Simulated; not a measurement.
**C7H8ClN: one molecule under many settings**

How do the results and run time of C7H8ClN respond when the settings are drawn wide?

Method: the settings change from run to run; program: unnamed code, Gaussian basis.

1 further run of the same task is left out (it didn't finish). Runs told in other sessions of the task aren't counted.

## (1) The relaxed structure

An earlier PBE0-D4 in a triple-zeta def2 set relaxation fixed the geometry.

17 atoms, charge 0, spin multiplicity 1.

Atoms are counted from 1 here; the program's logs count them from 0.

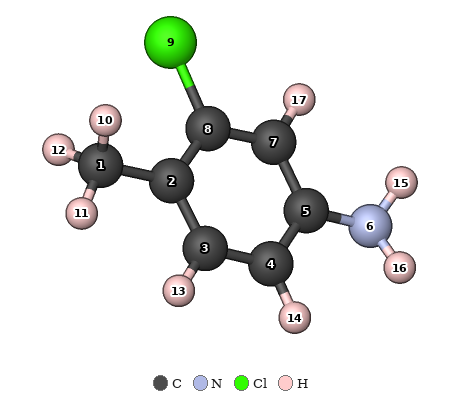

The structure; carbon dark grey, nitrogen light blue, chlorine green, hydrogen pink; atoms are numbered from 1 in the order of the file.

## (2) SPW92/6-31G

Set apart from the defaults: atoms shaken by 0.08 Å, finite nuclei, a point charge of 1.00 e beside it, high accuracy.

in.yaml

```yaml
crystal:
  periodic: [false, false, false]
  atoms:
    - {symbol: C, position_ang: [2.558730, -0.957702, -0.069205]}
    - {symbol: C, position_ang: [1.171784, -0.460627, -0.039983]}
    - {symbol: C, position_ang: [0.381221, -0.403993, -1.192734]}
    - {symbol: C, position_ang: [-1.012525, 0.064687, -1.303723]}
    - {symbol: C, position_ang: [-1.548761, 0.532462, 0.015192]}
    - {symbol: N, position_ang: [-2.962268, 0.781902, 0.065647]}
    - {symbol: C, position_ang: [-0.772510, 0.471957, 0.999588]}
    - {symbol: C, position_ang: [0.549116, -0.029665, 1.272668]}
    - {symbol: Cl, position_ang: [1.432122, 0.025252, 2.655645]}
    - {symbol: H, position_ang: [3.285120, -0.224426, 0.335624]}
    - {symbol: H, position_ang: [2.851512, -1.368905, -1.149568]}
    - {symbol: H, position_ang: [2.627204, -1.736944, 0.567461]}
    - {symbol: H, position_ang: [0.634940, -0.751105, -2.144605]}
    - {symbol: H, position_ang: [-1.674767, 0.103459, -2.096567]}
    - {symbol: H, position_ang: [-3.127018, 1.447978, 0.790663]}
    - {symbol: H, position_ang: [-3.491762, 1.242726, -0.873989]}
    - {symbol: H, position_ang: [-1.200807, 0.912771, 2.257772]}
basis:
  gaussian: {orbitals: 6-31G, nuclear_model: gaussian, point_charges: [{charge: 1.00, position_ang: [6.398, -0.335, -0.710]}]}
hamiltonian: {xc: {name: SPW92}}
accuracy: high
output: {forces: true}
```

Command:

```
$ dft run in.yaml --threads 2 --pin off --events-out ev --progress --plain --max-ram 22528MiB --backend cpu
```

Log (excerpt; [...] marks lines left out):

```text
Functional definition: SPW92
  name "SPW92"
  cite "Dirac, Proc. Camb. Phil. Soc. 26, 376 (1930) doi:10.1017/S0305004100016108"
  cite "Slater, Phys. Rev. 81, 385 (1951) doi:10.1103/PhysRev.81.385"
  cite "Perdew & Wang, Phys. Rev. B 45, 13244 (1992) doi:10.1103/PhysRevB.45.13244"
[...]
2706 factors; integrals over basis functions are off by at most 1.4e-8 eV
[...]
mean field -21274.29303785 eV, -781.8158489073 hartree, gradient 2.6e-8 eV, S^2 0.000000; 0 other end points of the search recorded, 0 dependent functions left out
[...]
reference -21274.29304104 eV, -781.8158490247 hartree; 37, 37 occupied and 64, 64 virtual orbitals, 2706 factors
Total energy: -21274.29304104 eV, -781.8158490247 hartree
Atom 0 at     2.558730    -0.957702    -0.069205 Å, force     0.412017     1.676419    -3.840728 eV/Å
Atom 1 at     1.171784    -0.460627    -0.039983 Å, force    -1.525705     0.924252     2.236921 eV/Å
Atom 2 at     0.381221    -0.403993    -1.192734 Å, force    -4.180321     1.467476     0.126919 eV/Å
Atom 3 at    -1.012525     0.064687    -1.303723 Å, force     3.670067     0.206641     6.424594 eV/Å
Atom 4 at    -1.548761     0.532462     0.015192 Å, force    -5.492716    -1.293231   -10.191159 eV/Å
Atom 5 at    -2.962268     0.781902     0.065647 Å, force     0.170487     1.701894    -3.138047 eV/Å
Atom 6 at    -0.772510     0.471957     0.999588 Å, force     5.035977     0.941912    13.708763 eV/Å
Atom 7 at     0.549116    -0.029665     1.272668 Å, force    -2.460571    -0.133942    -9.249957 eV/Å
Atom 8 at     1.432122     0.025252     2.655645 Å, force     1.588674     0.172420     3.195534 eV/Å
Atom 9 at     3.285120    -0.224426     0.335624 Å, force     0.145735     0.327488    -0.341143 eV/Å
Atom 10 at     2.851512    -1.368905    -1.149568 Å, force    -0.420518     0.988003     1.893904 eV/Å
Atom 11 at     2.627204    -1.736944     0.567461 Å, force     0.430625    -3.490269     2.576625 eV/Å
Atom 12 at     0.634940    -0.751105    -2.144605 Å, force     1.708442    -0.898989    -1.641460 eV/Å
Atom 13 at    -1.674767     0.103459    -2.096567 Å, force    -1.004577    -0.241982    -2.345572 eV/Å
Atom 14 at    -3.127018     1.447978     0.790663 Å, force    -0.759912     0.664612     1.549424 eV/Å
Atom 15 at    -3.491762     1.242726    -0.873989 Å, force     2.129810    -1.875718     2.684879 eV/Å
Atom 16 at    -1.200807     0.912771     2.257772 Å, force     0.647322    -1.135058    -3.668896 eV/Å
Dipole moment:    -0.608512     0.379586    -0.249280 e Å
```

Wall time 7 s (2 threads of AMD EPYC 7R13, shared host).

Largest force 14.635 eV/Å, dipole 3.65 D.

## (3) B97/cc-pVDZ

in.yaml

```yaml
crystal:
  periodic: [false, false, false]
  atoms:
    - {symbol: C, position_ang: [2.528398, -0.922553, -0.092091]}
    - {symbol: C, position_ang: [1.118825, -0.428411, -0.052984]}
    - {symbol: C, position_ang: [0.329966, -0.374629, -1.198121]}
    - {symbol: C, position_ang: [-0.975589, 0.078877, -1.184277]}
    - {symbol: C, position_ang: [-1.559362, 0.508709, 0.006897]}
    - {symbol: N, position_ang: [-2.883584, 0.912384, 0.050586]}
    - {symbol: C, position_ang: [-0.792068, 0.465673, 1.169120]}
    - {symbol: C, position_ang: [0.511347, 0.006511, 1.121876]}
    - {symbol: Cl, position_ang: [1.412570, -0.018504, 2.602024]}
    - {symbol: H, position_ang: [3.231200, -0.157437, 0.248518]}
    - {symbol: H, position_ang: [2.802898, -1.210857, -1.107505]}
    - {symbol: H, position_ang: [2.667130, -1.789677, 0.559198]}
    - {symbol: H, position_ang: [0.761785, -0.702588, -2.138061]}
    - {symbol: H, position_ang: [-1.551877, 0.097098, -2.103171]}
    - {symbol: H, position_ang: [-3.130001, 1.507911, 0.823753]}
    - {symbol: H, position_ang: [-3.262098, 1.241397, -0.822107]}
    - {symbol: H, position_ang: [-1.209531, 0.786097, 2.116337]}
basis:
  gaussian: {orbitals: cc-pVDZ}
hamiltonian: {xc: {name: B97}}
```

Same command.

Log (excerpt; [...] marks lines left out):

```text
Functional definition: B97
  name "B97"
  cite "Becke, J. Chem. Phys. 107, 8554 (1997) doi:10.1063/1.475007"
[...]
      + integral(e_c_pw_opposite_spin*poly(b97_u_opposite, cos0, cos1, cos2))
2194 factors; their error is unknown
[...]
mean field -21398.36366908 eV, -786.3753605070 hartree, gradient 6.0e-5 eV, S^2 0.000000; 0 other end points of the search recorded, 0 dependent functions left out
reference -21398.36369447 eV, -786.3753614400 hartree; 37, 37 occupied and 133, 133 virtual orbitals, 2194 factors
Total energy: -21398.36369447 eV, -786.3753614400 hartree
```

Wall time 9 s (2 threads of AMD EPYC 7R13, shared host).

## (4) SPW92/aug-cc-pVTZ

Edit in.yaml of step 3 so:

```diff
@@ -21,3 +21,4 @@
 basis:
-  gaussian: {orbitals: cc-pVDZ}
-hamiltonian: {xc: {name: B97}}
+  gaussian: {orbitals: aug-cc-pVTZ}
+hamiltonian: {xc: {name: SPW92}}
+output: {forces: true}
```

Command:

```
$ dft run in.yaml --threads 2 --pin off --events-out ev --progress --plain --max-ram 22528MiB --backend cuda --devices 0, --max-vram 18GiB
```

Log (excerpt; [...] marks lines left out):

```text
Functional definition: SPW92
  name "SPW92"
  cite "Dirac, Proc. Camb. Phil. Soc. 26, 376 (1930) doi:10.1017/S0305004100016108"
  cite "Slater, Phys. Rev. 81, 385 (1951) doi:10.1103/PhysRev.81.385"
  cite "Perdew & Wang, Phys. Rev. B 45, 13244 (1992) doi:10.1103/PhysRevB.45.13244"
[...]
2440 factors; their error is unknown
[...]
mean field -21285.82307440 eV, -782.2395699352 hartree, gradient 4.7e-5 eV, S^2 0.000000; 0 other end points of the search recorded, 0 dependent functions left out
[...]
reference -21285.82315439 eV, -782.2395728748 hartree; 37, 37 occupied and 565, 565 virtual orbitals, 2440 factors
Total energy: -21285.82315439 eV, -782.2395728748 hartree
Atom 0 at     2.528398    -0.922553    -0.092091 Å, force    -0.599952     0.209965     0.018217 eV/Å
Atom 1 at     1.118825    -0.428411    -0.052984 Å, force     0.243127    -0.086037    -0.003155 eV/Å
[...]
Atom 7 at     0.511347     0.006511     1.121876 Å, force    -0.051193     0.014886    -0.029084 eV/Å
Atom 8 at     1.412570    -0.018504     2.602024 Å, force     0.018659    -0.021267    -0.079425 eV/Å
Atom 9 at     3.231200    -0.157437     0.248518 Å, force     0.186276     0.207572     0.124659 eV/Å
Atom 10 at     2.802898    -1.210857    -1.107505 Å, force     0.058516    -0.074595    -0.285013 eV/Å
Atom 11 at     2.667130    -1.789677     0.559198 Å, force     0.038482    -0.222127     0.206042 eV/Å
Atom 12 at     0.761785    -0.702588    -2.138061 Å, force     0.161011    -0.108750    -0.284529 eV/Å
Atom 13 at    -1.551877     0.097098    -2.103171 Å, force    -0.192766     0.007760    -0.279347 eV/Å
Atom 14 at    -3.130001     1.507911     0.823753 Å, force    -0.146554     0.252888     0.425986 eV/Å
Atom 15 at    -3.262098     1.241397    -0.822107 Å, force    -0.213919     0.109020    -0.457727 eV/Å
Atom 16 at    -1.209531     0.786097     2.116337 Å, force    -0.133717     0.101874     0.318995 eV/Å
Dipole moment:    -0.320260     0.251670    -0.313310 e Å
```

Wall time 4.6 s (1 × H100 (card shared with other runs) with 2 threads of AMD EPYC 7R13, shared host); peak host memory 1.2 GiB.

Largest force 0.735 eV/Å, dipole 2.47 D.

## (5) CCSD(T)/cc-pVTZ

Options: atoms shaken by 0.15 Å, a grid of angular degree 11, high accuracy.

in.yaml

```yaml
crystal:
  periodic: [false, false, false]
  atoms:
    - {symbol: C, position_ang: [2.371267, -0.789056, 0.091103]}
    - {symbol: C, position_ang: [1.522854, -0.375075, -0.186338]}
    - {symbol: C, position_ang: [0.511170, -0.276163, -1.240836]}
    - {symbol: C, position_ang: [-0.933421, 0.018615, -1.096680]}
    - {symbol: C, position_ang: [-1.776206, 0.862150, 0.044565]}
    - {symbol: N, position_ang: [-2.738003, 1.012020, 0.148526]}
    - {symbol: C, position_ang: [-0.849115, 0.432540, 1.294477]}
    - {symbol: C, position_ang: [0.334673, 0.003065, 1.104388]}
    - {symbol: Cl, position_ang: [1.446692, 0.068172, 2.535737]}
    - {symbol: H, position_ang: [3.207106, 0.024803, 0.619310]}
    - {symbol: H, position_ang: [2.736585, -1.032747, -1.155267]}
    - {symbol: H, position_ang: [2.669050, -1.805925, 0.467666]}
    - {symbol: H, position_ang: [0.695609, -0.750169, -2.167320]}
    - {symbol: H, position_ang: [-1.443740, 0.329433, -2.318035]}
    - {symbol: H, position_ang: [-3.241381, 1.480685, 0.764953]}
    - {symbol: H, position_ang: [-3.284893, 1.520812, -0.776561]}
    - {symbol: H, position_ang: [-1.098203, 0.625747, 2.063032]}
basis:
  gaussian: {orbitals: cc-pVTZ, final_grid: {core_spheres: 5, valence_spheres: 4, degree: 11}}
hamiltonian: {xc: {name: HF}}
correlation: {method: ccsd_t}
accuracy: high
```

Launched as before.

Log (excerpt; [...] marks lines left out):

```text
Functional definition: HF
  name "HF"
  cite "Fock, Z. Phys. 61, 126 (1930) doi:10.1007/BF01340294"
  parent pbe
[...]
7029 factors; integrals over basis functions are off by at most 6.9e-8 eV
[...]
mean field -21299.32517193 eV, -782.7357628672 hartree, gradient 2.4e-8 eV, S^2 0.000000; 0 other end points of the search recorded, 0 dependent functions left out; unrestricted orbitals would lower it
13 core orbitals not correlated: weight in the atoms' cores, before any rotation towards them, 1.000 or more for the frozen orbitals, at most 0.000 for the correlated occupied ones
reference -21299.32517193 eV, -782.7357628672 hartree; 24, 24 occupied and 349, 349 virtual orbitals, 7029 factors
second order -42.86335623 eV of doubles, -0.00000000 eV of singles
cycle   1  -42.10918925 eV  change    7.5e-1 eV  update   1.9e-1
[...]
cycle  28  -43.71930916 eV  change    4.7e-9 eV  update   2.1e-9
perturbative correction -2.52666033 eV, -0.0928530545 hartree
Total energy: -21345.57114142 eV, -784.4352708994 hartree
```

Wall time 2.1 min (1 × H100 (card shared with other runs) with 2 threads of AMD EPYC 7R13, shared host); peak host memory 4.6 GiB.

T1 0.022.

## (6) BLYP/cc-pVDZ

Set apart from the defaults: D3(BJ) dispersion, relativity set to none, high accuracy.

in.yaml

```yaml
crystal:
  periodic: [false, false, false]
  atoms:
    - {symbol: C, position_ang: [2.528398, -0.922553, -0.092091]}
    - {symbol: C, position_ang: [1.118825, -0.428411, -0.052984]}
    - {symbol: C, position_ang: [0.329966, -0.374629, -1.198121]}
    - {symbol: C, position_ang: [-0.975589, 0.078877, -1.184277]}
    - {symbol: C, position_ang: [-1.559362, 0.508709, 0.006897]}
    - {symbol: N, position_ang: [-2.883584, 0.912384, 0.050586]}
    - {symbol: C, position_ang: [-0.792068, 0.465673, 1.169120]}
    - {symbol: C, position_ang: [0.511347, 0.006511, 1.121876]}
    - {symbol: Cl, position_ang: [1.412570, -0.018504, 2.602024]}
    - {symbol: H, position_ang: [3.231200, -0.157437, 0.248518]}
    - {symbol: H, position_ang: [2.802898, -1.210857, -1.107505]}
    - {symbol: H, position_ang: [2.667130, -1.789677, 0.559198]}
    - {symbol: H, position_ang: [0.761785, -0.702588, -2.138061]}
    - {symbol: H, position_ang: [-1.551877, 0.097098, -2.103171]}
    - {symbol: H, position_ang: [-3.130001, 1.507911, 0.823753]}
    - {symbol: H, position_ang: [-3.262098, 1.241397, -0.822107]}
    - {symbol: H, position_ang: [-1.209531, 0.786097, 2.116337]}
basis:
  gaussian: {orbitals: cc-pVDZ}
hamiltonian: {xc: {name: BLYP}, dispersion: d3bj, pseudopotentials: {relativity: none}}
accuracy: high
```

Command:

```
$ dft run in.yaml --threads 2 --pin off --events-out ev --progress --plain --max-ram 22528MiB --backend cpu
```

Log:

```text
Functional definition: BLYP
  name "BLYP"
  cite "Becke, Phys. Rev. A 38, 3098 (1988) doi:10.1103/PhysRevA.38.3098"
  cite "Lee, Yang & Parr, Phys. Rev. B 37, 785 (1988) doi:10.1103/PhysRevB.37.785"
  parameter beta = 0.0042
  parameter a = 0.04918
  parameter b = 0.132
  parameter c = 0.2533
  parameter d = 0.349
  exchange = b88_x(beta = beta)
  correlation = lyp_c(a = a, b = b, c = c, d = d)
4184 factors; integrals over basis functions are off by at most 2.2e-8 eV
mean field evaluation 1: about -21378.8373 eV, gradient 8.7e1 eV
mean field evaluation 2: about -21349.4160 eV, gradient 1.4e2 eV
mean field evaluation 4: about -21397.9304 eV, gradient 1.4e1 eV
mean field evaluation 8: about -21398.4525 eV, gradient 3.2e-1 eV
mean field evaluation 16: about -21398.4528 eV, gradient 1.8e-4 eV
mean field -21398.45277743 eV, -786.3786351784 hartree, gradient 6.6e-8 eV, S^2 0.000000; 0 other end points of the search recorded, 0 dependent functions left out
reference -21398.45284893 eV, -786.3786378057 hartree; 37, 37 occupied and 133, 133 virtual orbitals, 4184 factors
Total energy: -21399.54946711 eV, -786.4189377808 hartree
```

Run time: 12 s. Hardware: 2 threads of AMD EPYC 7R13, shared host; peak memory 0.93 GiB.

## (7) wPBEh/cc-pVTZ

Options: multiplicity 3.

Edit in.yaml of step 6 so:

```diff
@@ -21,4 +21,4 @@
 basis:
-  gaussian: {orbitals: cc-pVDZ}
-hamiltonian: {xc: {name: BLYP}, dispersion: d3bj, pseudopotentials: {relativity: none}}
-accuracy: high
+  gaussian: {orbitals: cc-pVTZ}
+magnetization: {spin_polarized: true, initial_magnetization: 2}
+hamiltonian: {xc: {name: wPBEh}}
```

Command:

```
$ dft run in.yaml --threads 2 --pin off --events-out ev --progress --plain --max-ram 22528MiB --backend cuda --devices 0, --max-vram 18GiB
```

Log (excerpt; [...] marks lines left out):

```text
Functional definition: wPBEh
  name "wPBEh"
  cite "Heyd, Scuseria & Ernzerhof, J. Chem. Phys. 118, 8207 (2003) doi:10.1063/1.1564060"
  cite "Krukau, Vydrov, Izmaylov & Scuseria, J. Chem. Phys. 125, 224106 (2006) doi:10.1063/1.2404663"
  cite "Heyd & Scuseria, J. Chem. Phys. 120, 7274 (2004) doi:10.1063/1.1668634"
  cite "Ernzerhof & Perdew, J. Chem. Phys. 109, 3313 (1998) doi:10.1063/1.476928"
  cite "Perdew, Burke & Ernzerhof, Phys. Rev. Lett. 77, 3865 (1996) doi:10.1103/PhysRevLett.77.3865"
  parent pbe
[...]
2168 factors; their error is unknown
144 factors; integrals over basis functions are off by at most 2.6e-7 eV
[...]
mean field -21388.89313465 eV, -786.0273247861 hartree, gradient 2.0e-5 eV, S^2 2.031288; 6 other end points of the search recorded, 0 dependent functions left out
reference -21388.89318122 eV, -786.0273264974 hartree; 38, 36 occupied and 348, 350 virtual orbitals, 2168 factors
Total energy: -21388.89318122 eV, -786.0273264974 hartree
```

It took 17 s on 1 × H100 (card shared with other runs) with 2 threads of AMD EPYC 7R13, shared host; peak host memory 1 GiB.

⟨S²⟩ 2.031.

## (8) PBE-QIDH/pcseg-2

Set apart from the defaults: atoms shaken by 0.15 Å, a grid of angular degree 47.

in.yaml

```yaml
crystal:
  periodic: [false, false, false]
  atoms:
    - {symbol: C, position_ang: [2.626667, -1.234100, -0.202167]}
    - {symbol: C, position_ang: [1.437893, -0.397680, -0.342872]}
    - {symbol: C, position_ang: [0.304325, -0.361704, -1.095378]}
    - {symbol: C, position_ang: [-1.032693, 0.112022, -0.968971]}
    - {symbol: C, position_ang: [-1.688560, 0.528197, 0.193338]}
    - {symbol: N, position_ang: [-2.751145, 0.800297, 0.193307]}
    - {symbol: C, position_ang: [-0.695555, 0.342999, 1.151268]}
    - {symbol: C, position_ang: [0.560896, -0.056156, 0.974109]}
    - {symbol: Cl, position_ang: [1.419365, 0.049800, 2.465462]}
    - {symbol: H, position_ang: [3.260366, 0.079152, 0.237797]}
    - {symbol: H, position_ang: [2.890494, -1.159902, -1.141227]}
    - {symbol: H, position_ang: [2.426667, -1.899483, 0.360936]}
    - {symbol: H, position_ang: [0.587618, -0.894241, -2.219592]}
    - {symbol: H, position_ang: [-1.496936, 0.242938, -2.031641]}
    - {symbol: H, position_ang: [-2.976514, 1.378059, 0.729385]}
    - {symbol: H, position_ang: [-3.434823, 1.221056, -0.537128]}
    - {symbol: H, position_ang: [-1.309965, 0.956211, 2.147023]}
basis:
  gaussian: {orbitals: pcseg-2, final_grid: {core_spheres: 20, valence_spheres: 16, degree: 47}}
hamiltonian: {xc: {name: PBE-QIDH}}
output: {forces: true}
```

The command is unchanged.

Log (excerpt; [...] marks lines left out):

```text
Functional definition: PBE-QIDH
  name "PBE-QIDH"
  cite "Brémond, Sancho-García, Pérez-Jiménez & Adamo, J. Chem. Phys. 141, 031101 (2014) doi:10.1063/1.4890314"
  cite "Perdew, Burke & Ernzerhof, Phys. Rev. Lett. 77, 3865 (1996) doi:10.1103/PhysRevLett.77.3865"
[...]
2289 factors; integrals over basis functions are off by at most 1.0e-3 eV
[...]
mean field -21358.34630900 eV, -784.9047496485 hartree, gradient 7.1e-6 eV, S^2 0.000000; 0 other end points of the search recorded, 0 dependent functions left out
13 core orbitals not correlated: weight in the atoms' cores, before any rotation towards them, 1.000 or more for the frozen orbitals, at most 0.000 for the correlated occupied ones
reference -21358.34632684 eV, -784.9047503043 hartree; 24, 24 occupied and 349, 349 virtual orbitals, 2289 factors
second order -47.19595068 eV of doubles, -0.00000000 eV of singles
[...]
Atom 7 at     0.560896    -0.056156     0.974109 Å, force     4.644716     0.140198    -0.228656 eV/Å
Atom 8 at     1.419365     0.049800     2.465462 Å, force     0.878371    -0.243031     0.660491 eV/Å
Atom 9 at     3.260366     0.079152     0.237797 Å, force    -0.661840    -4.678115    -0.473440 eV/Å
Atom 10 at     2.890494    -1.159902    -1.141227 Å, force     2.568360    -1.610168    -4.615988 eV/Å
Atom 11 at     2.426667    -1.899483     0.360936 Å, force    -1.128202    -8.959307     7.219037 eV/Å
Atom 12 at     0.587618    -0.894241    -2.219592 Å, force    -1.365798     1.801275     2.664266 eV/Å
Atom 13 at    -1.496936     0.242938    -2.031641 Å, force     0.345924    -0.454177     2.297962 eV/Å
Atom 14 at    -2.976514     1.378059     0.729385 Å, force    -4.664653    10.322583    12.497527 eV/Å
Atom 15 at    -3.434823     1.221056    -0.537128 Å, force     2.507810    -2.364993    -0.094473 eV/Å
Atom 16 at    -1.309965     0.956211     2.147023 Å, force     3.094619    -2.383376    -1.759862 eV/Å
Dipole moment:    -0.782167     0.357996    -0.302436 e Å
```

Run time: 5.5 s. Hardware: 1 × H100 (card shared with other runs) with 2 threads of AMD EPYC 7R13, shared host; peak host memory 2.3 GiB.

Largest force 29.014 eV/Å, dipole 4.38 D.

[end of part 1 of 2]
